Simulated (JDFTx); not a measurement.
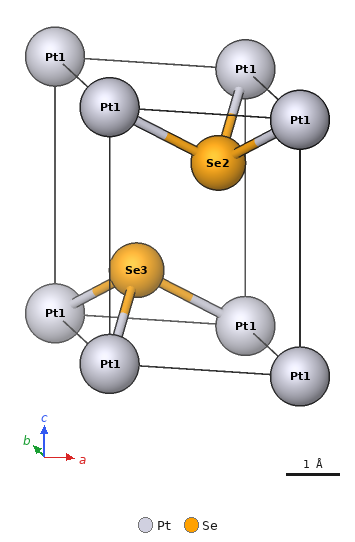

Figure 1. The structure (ball-and-stick view of the cell of the calculation, seen slightly off an axis; atoms are numbered from 1 in the order of the input). Near neighbours in the crystal (not all of them lie inside the picture): Pt has 6 Se at 2.49 Å; Se has 3 Pt at 2.49 Å.

## Band-structure run of PtSe2

System: PtSe2 (P-3m1, 3 atoms in the cell).
Method: Kohn-Sham DFT of a periodic cell, PBE, PseudoDojo-SR-PBE-0.5-standard, no spin polarisation (JDFTx 1.7.0 (patched build)).

The structure derives from an entry of the Crystallography Open Database.

**The input**
```
lattice Hexagonal 7.0373400881 9.5657936429
coords-type Lattice
ion Pt     0.0000000000     0.0000000000     0.0000000000 1
ion Se     0.6666666667     0.3333333333     0.7500000000 1
ion Se     0.3333333333     0.6666666667     0.2500000000 1

ion-species pseudo/Pt.upf
ion-species pseudo/Se.upf
elec-cutoff 43 344
elec-ex-corr gga-PBE
elec-smearing Fermi 0.0018374661
elec-n-bands 33
electronic-minimize nIterations 30 energyDiffThreshold 1e-06
davidson-band-ratio 1.3
forces-output-coords Cartesian
include path.kpoints
symmetries none
fix-electron-density run.$VAR

dump-name bands.$VAR
dump End Ecomponents EigStats BandEigs Kpoints Forces
```

**File path.kpoints**
```
kpoint +0.0000000000 +0.0000000000 +0.0000000000 0.020000000000
kpoint +0.0833333333 +0.0000000000 +0.0000000000 0.020000000000
kpoint +0.1666666667 +0.0000000000 +0.0000000000 0.020000000000
kpoint +0.2500000000 +0.0000000000 +0.0000000000 0.020000000000
kpoint +0.3333333333 +0.0000000000 +0.0000000000 0.020000000000
kpoint +0.4166666667 +0.0000000000 +0.0000000000 0.020000000000
kpoint +0.5000000000 +0.0000000000 +0.0000000000 0.020000000000
kpoint +0.4444444444 +0.1111111111 +0.0000000000 0.020000000000
kpoint +0.3888888889 +0.2222222222 +0.0000000000 0.020000000000
kpoint +0.3333333333 +0.3333333333 +0.0000000000 0.020000000000
kpoint +0.2857142857 +0.2857142857 +0.0000000000 0.020000000000
kpoint +0.2380952381 +0.2380952381 +0.0000000000 0.020000000000
kpoint +0.1904761905 +0.1904761905 +0.0000000000 0.020000000000
kpoint +0.1428571429 +0.1428571429 +0.0000000000 0.020000000000
kpoint +0.0952380952 +0.0952380952 +0.0000000000 0.020000000000
kpoint +0.0476190476 +0.0476190476 +0.0000000000 0.020000000000
kpoint +0.0000000000 +0.0000000000 +0.0000000000 0.020000000000
kpoint +0.0000000000 +0.0000000000 +0.1250000000 0.020000000000
kpoint +0.0000000000 +0.0000000000 +0.2500000000 0.020000000000
kpoint +0.0000000000 +0.0000000000 +0.3750000000 0.020000000000
kpoint +0.0000000000 +0.0000000000 +0.5000000000 0.020000000000
kpoint +0.0833333333 +0.0000000000 +0.5000000000 0.020000000000
kpoint +0.1666666667 +0.0000000000 +0.5000000000 0.020000000000
kpoint +0.2500000000 +0.0000000000 +0.5000000000 0.020000000000
kpoint +0.3333333333 +0.0000000000 +0.5000000000 0.020000000000
kpoint +0.4166666667 +0.0000000000 +0.5000000000 0.020000000000
kpoint +0.5000000000 +0.0000000000 +0.5000000000 0.020000000000
kpoint +0.4583333333 +0.0833333333 +0.5000000000 0.020000000000
kpoint +0.4166666667 +0.1666666667 +0.5000000000 0.020000000000
kpoint +0.3750000000 +0.2500000000 +0.5000000000 0.020000000000
kpoint +0.3333333333 +0.3333333333 +0.5000000000 0.020000000000
kpoint +0.2962962963 +0.2962962963 +0.5000000000 0.020000000000
kpoint +0.2592592593 +0.2592592593 +0.5000000000 0.020000000000
kpoint +0.2222222222 +0.2222222222 +0.5000000000 0.020000000000
kpoint +0.1851851852 +0.1851851852 +0.5000000000 0.020000000000
kpoint +0.1481481481 +0.1481481481 +0.5000000000 0.020000000000
kpoint +0.1111111111 +0.1111111111 +0.5000000000 0.020000000000
kpoint +0.0740740741 +0.0740740741 +0.5000000000 0.020000000000
kpoint +0.0370370370 +0.0370370370 +0.5000000000 0.020000000000
kpoint +0.0000000000 +0.0000000000 +0.5000000000 0.020000000000
kpoint +0.5000000000 +0.0000000000 +0.5000000000 0.020000000000
kpoint +0.5000000000 +0.0000000000 +0.3750000000 0.020000000000
kpoint +0.5000000000 +0.0000000000 +0.2500000000 0.020000000000
kpoint +0.5000000000 +0.0000000000 +0.1250000000 0.020000000000
kpoint +0.5000000000 +0.0000000000 +0.0000000000 0.020000000000
kpoint +0.3333333333 +0.3333333333 +0.0000000000 0.020000000000
kpoint +0.3333333333 +0.3333333333 +0.1250000000 0.020000000000
kpoint +0.3333333333 +0.3333333333 +0.2500000000 0.020000000000
kpoint +0.3333333333 +0.3333333333 +0.3750000000 0.020000000000
kpoint +0.3333333333 +0.3333333333 +0.5000000000 0.020000000000
```

Machine: 1 thread of Arm Neoverse V1, 24 GiB of memory available, shared host.

Launch command:
```bash
jdftx -c 1 -i bands.in -o bands.out
```

**The program's output**
```
*************** JDFTx 1.7.0 (patched build) ***************

Input parsed successfully to the following command list (including defaults):
[... the input with its defaults ...]

---------- Initializing the Grid ----------
R =
[      7.03734     -3.51867            0  ]
[            0      6.09452            0  ]
[            0            0      9.56579  ]
unit cell volume = 410.269
G =
[   0.892835   0.515479         -0  ]
[          0    1.03096          0  ]
[          0         -0   0.656839  ]
Minimum fftbox size, Smin = [  60  60  80  ]
Chosen fftbox size, S = [  60  60  80  ]

---------- Initializing tighter grid for wavefunction operations ----------
R =
[      7.03734     -3.51867            0  ]
[            0      6.09452            0  ]
[            0            0      9.56579  ]
unit cell volume = 410.269
G =
[   0.892835   0.515479         -0  ]
[          0    1.03096          0  ]
[          0         -0   0.656839  ]
Minimum fftbox size, Smin = [  44  44  60  ]
Chosen fftbox size, S = [  48  48  60  ]

---------- Exchange Correlation functional ----------
Initalized PBE GGA exchange.
Initalized PBE GGA correlation.

---------- Setting up pseudopotentials ----------
Width of ionic core gaussian charges (only for fluid interactions / plotting) set to 0

Reading pseudopotential file 'pseudo/Pt.upf':
  'Pt' pseudopotential, 'PBE' functional
  Generated using ONCVPSP code by D. R. Hamann
  18 valence electrons, 4 orbitals, 8 projectors, 1001 radial grid points, with lMax = 3
    5S    l: 0   occupation:  2.0   eigenvalue: -3.741794
    5P    l: 1   occupation:  6.0   eigenvalue: -2.058655
    5D    l: 2   occupation:  9.0   eigenvalue: -0.225689
    6S    l: 0   occupation:  1.0   eigenvalue: -0.207978
  Core radius for overlap checks: 1.88 bohrs.

Reading pseudopotential file 'pseudo/Se.upf':
  'Se' pseudopotential, 'PBE' functional
  Generated using ONCVPSP code by D. R. Hamann
  16 valence electrons, 3 orbitals, 6 projectors, 1001 radial grid points, with lMax = 2
    3D    l: 2   occupation: 10.0   eigenvalue: -1.952304
    4S    l: 0   occupation:  2.0   eigenvalue: -0.635300
    4P    l: 1   occupation:  4.0   eigenvalue: -0.239292
  Core radius for overlap checks: 1.83 bohrs.

Initialized 2 species with 3 total atoms.

Folded 50 k-points by 1x1x1 to 50 k-points.

---------- Setting up k-points, bands, fillings ----------
No reducable k-points.
Computing the number of bands and number of electrons
Calculating initial fillings.
nElectrons:  50.000000   nBands: 33   nStates: 50

----- Setting up reduced wavefunction bases (one per k-point) -----
average nbasis = 5522.600 , ideal nbasis = 5525.421

---------- Setting up ewald sum ----------
Optimum gaussian width for ewald sums = 2.468384 bohr.
Real space sum over 1089 unit cells with max indices [  5  5  4  ]
Reciprocal space sum over 2535 terms with max indices [  6  6  7  ]

---------- Allocating electronic variables ----------
Reading n from file 'run.n' ... done
Initializing wave functions:  linear combination of atomic orbitals
Note: number of bands (33) exceeds available atomic orbitals (28)

----------- Band structure minimization -------------
Minimization will be done independently for each quantum number.

---- Minimization of quantum number:     0  [ +0.0000000 +0.0000000 +0.0000000 ]  0.040000000 ----
BandDavidson: Iter:   0  Eband: -0.385584274645895
BandDavidson: Iter:   1  Eband: -0.433597986219316  dEband: -4.801371e-02
BandDavidson: Iter:   2  Eband: -0.442721861963687  dEband: -9.123876e-03
BandDavidson: Iter:   3  Eband: -0.444915712955862  dEband: -2.193851e-03
[... 747 lines of inner loops ...]
BandDavidson: Iter:  10  Eband: -0.451456590887154  dEband: -1.044281e-06
BandDavidson: Iter:  11  Eband: -0.451457033332648  dEband: -4.424455e-07
BandDavidson: Converged (dEband<1.000000e-06)
	FillingsUpdate:  mu: +0.509976746  nElectrons: 50.000000
WARNING: these k-points are no uniform mesh, so that mu and the fillings of partly filled bands are only those of these points: take mu from the calculation that made the density or potential.

Dumping 'bands.eigStats' ...
	eMin: -3.155044 at state 0 ( [ +0.000000 +0.000000 +0.000000 ] spin 0 )
	HOMO: +0.509468 at state 35 ( [ +0.148148 +0.148148 +0.500000 ] spin 0 )
	mu  : +0.509977
	LUMO: +0.510224 at state 10 ( [ +0.285714 +0.285714 +0.000000 ] spin 0 )
	eMax: +0.962092 at state 16 ( [ +0.000000 +0.000000 +0.000000 ] spin 0 )
	HOMO-LUMO gap: +0.000756
	Optical gap  : +0.033333 at state 36 ( [ +0.111111 +0.111111 +0.500000 ] spin 0 )
Done!
```

**Summary**

- outcome: converged
- space group (tolerance 0.01 Å): P-3m1 (164)
- electrons treated: 50
- Fermi energy of the self-consistent step: 13.986 eV
- gap on the band path: 0.00 eV
- wall time: 2 min
- peak memory: 0.22 GiB

**Notes**

Points of doubt noted for this run: coarse mesh. Spin–orbit coupling is left out, which matters for Pt.
